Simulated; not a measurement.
Run report: C$_{5}$H$_{8}$O$_{2}$S, single-point calculation

C$_{5}$H$_{8}$O$_{2}$S, SMILES CC1=CCS(=O)(=O)C1, computed with RKS PBE0-D4/def2-TZVPP.

The geometry comes from this level: PBE0-D4/def2-TZVP.

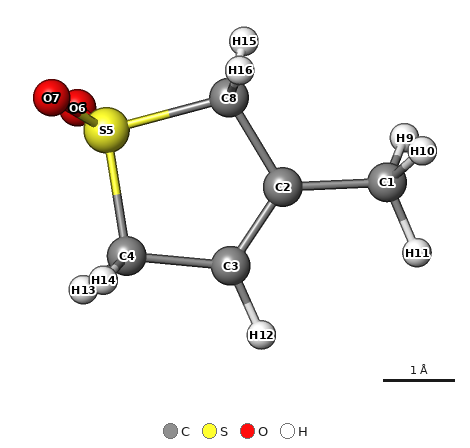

*The input geometry (ball-and-stick view, seen at a tilt; atoms are numbered from 1 in the order of the input).*

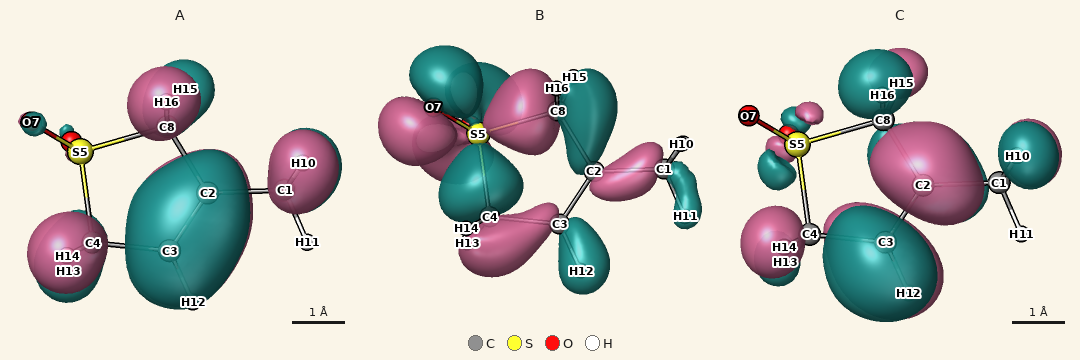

*Three frontier orbitals at ±0.08 Å⁻³ᐟ² (teal and pink are the two phases).*

B is the HOMO−1 (−8.25 eV). By Hirshfeld shares it lies mainly on O7 (25 %), O6 (20 %), S5 (15 %), C8 (15 %) and C4 (10 %). A is the HOMO (−7.72 eV). C is the LUMO (−0.26 eV). By Hirshfeld shares it lies mainly on C3 (30 %) and C2 (30 %). The HOMO–LUMO gap is 7.46 eV between the orbital energies.

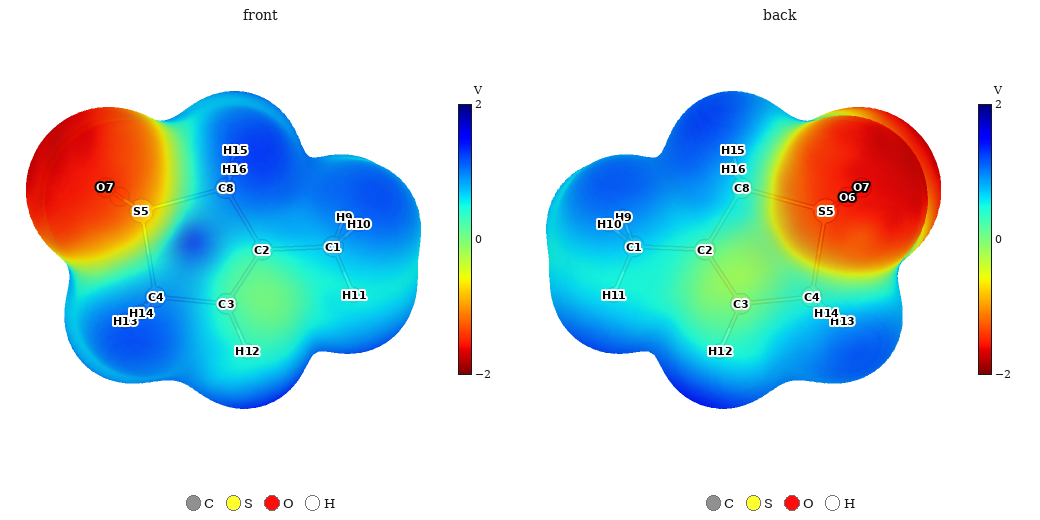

*The molecular electrostatic potential painted on the density surface at 0.002 e/bohr³, seen face on and from behind; red is negative and blue positive.*

A positive charge is drawn to the negative regions and a negative charge to the positive ones.

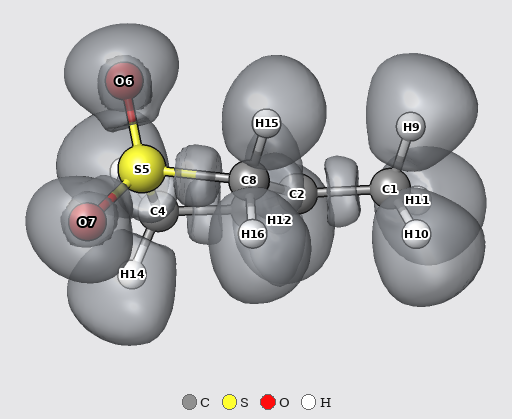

*Isosurface of the electron localisation function at 0.75 (grey), seen from the side. Core shells and regions of very low density are left out.*

Values along some short contacts: C–C (1.33 Å): the ELF peaks at about 0.90 between the atoms; a multiple bond by its length, whose ELF region spreads away from the axis.

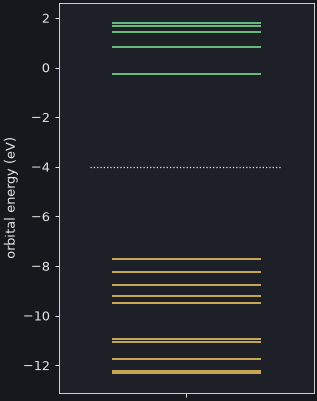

*Orbital energies near the frontier; the dotted line parts filled from empty levels, and levels within 0.02 eV of each other stand side by side.*

Highest filled −7.72 eV, lowest empty −0.26 eV, 7.46 eV apart.

The input that produced these results follows, with the program's output.

### Input file
```yaml
crystal:
  periodic: [false, false, false]
  atoms:
    - {symbol: C, position_ang: [2.199934, 0.265462, 0.337604]}
    - {symbol: C, position_ang: [0.756435, -0.005772, 0.105362]}
    - {symbol: C, position_ang: [0.266121, -0.972737, -0.669973]}
    - {symbol: C, position_ang: [-1.215225, -1.081828, -0.783443]}
    - {symbol: S, position_ang: [-1.814248, 0.444854, -0.040868]}
    - {symbol: O, position_ang: [-2.040661, 1.402221, -1.088250]}
    - {symbol: O, position_ang: [-2.843364, 0.173770, 0.923623]}
    - {symbol: C, position_ang: [-0.266013, 0.857451, 0.775825]}
    - {symbol: H, position_ang: [2.462900, 1.275028, 0.006573]}
    - {symbol: H, position_ang: [2.443714, 0.208057, 1.403089]}
    - {symbol: H, position_ang: [2.827378, -0.447770, -0.198262]}
    - {symbol: H, position_ang: [0.906320, -1.660084, -1.212211]}
    - {symbol: H, position_ang: [-1.581730, -1.110735, -1.811792]}
    - {symbol: H, position_ang: [-1.638340, -1.921164, -0.226027]}
    - {symbol: H, position_ang: [-0.093119, 1.926982, 0.635667]}
    - {symbol: H, position_ang: [-0.370084, 0.646263, 1.843093]}
basis:
  gaussian: {orbitals: def2-TZVPP}
hamiltonian: {xc: pbe0, dispersion: d4}
output: {orbitals: {seedname: orbitals}}
```

Command:
```bash
dft run in.yaml --threads 2 --pin off --events-out ev --progress --plain --max-ram 20480MiB --backend cuda --devices 0, --max-vram 18GiB
```

### Output
```
Functional definition: PBE0
  name "PBE0"
  cite "Adamo & Barone, J. Chem. Phys. 110, 6158 (1999) doi:10.1063/1.478522"
  cite "Perdew, Burke & Ernzerhof, Phys. Rev. Lett. 77, 3865 (1996) doi:10.1103/PhysRevLett.77.3865"
  parent pbe
  parameter a = 0.25
  parameter kappa = 0.804
  parameter beta = 0.06672455060314922
  exchange = (1 - a)*pbe_x(kappa = kappa, mu = beta*pi^2/3) + a*exact_x
  correlation = pbe_c(beta = beta)
1989 factors; their error is unknown
mean field evaluation 1: about -20219.0663 eV, gradient 8.9e1 eV
mean field evaluation 2: about -20208.0926 eV, gradient 1.2e2 eV
mean field evaluation 4: about -20233.8273 eV, gradient 5.8e0 eV
mean field evaluation 8: about -20233.8939 eV, gradient 4.2e-1 eV
mean field evaluation 16: about -20233.9037 eV, gradient 1.0e-3 eV
mean field -20233.90368543 eV, -743.5822454072 hartree, gradient 5.5e-5 eV, S^2 0.000000; 0 other end points of the search recorded, 0 dependent functions left out
reference -20233.90371947 eV, -743.5822466579 hartree; 35, 35 occupied and 336, 336 virtual orbitals, 1989 factors
Total energy: -20234.29603859 eV, -743.5966641197 hartree
```

### Key numbers

- outcome: converged
- total energy: −20234.2960 eV
- mean-field energy: −20233.9037 eV
- dispersion energy: −0.3923 eV
- SCF solution under orbital rotations: stable
- HOMO: −7.72 eV
- LUMO: −0.26 eV
- hardware: 2 CPU threads and a GPU, shared host
- wall time: 3.9 s (CPU time 4.5 s)
- peak memory: 0.88 GiB

Hardware: one NVIDIA H100 GPU, with 2 threads of AMD EPYC 7R13. The machine and GPU were shared with other jobs. The program was a development build.
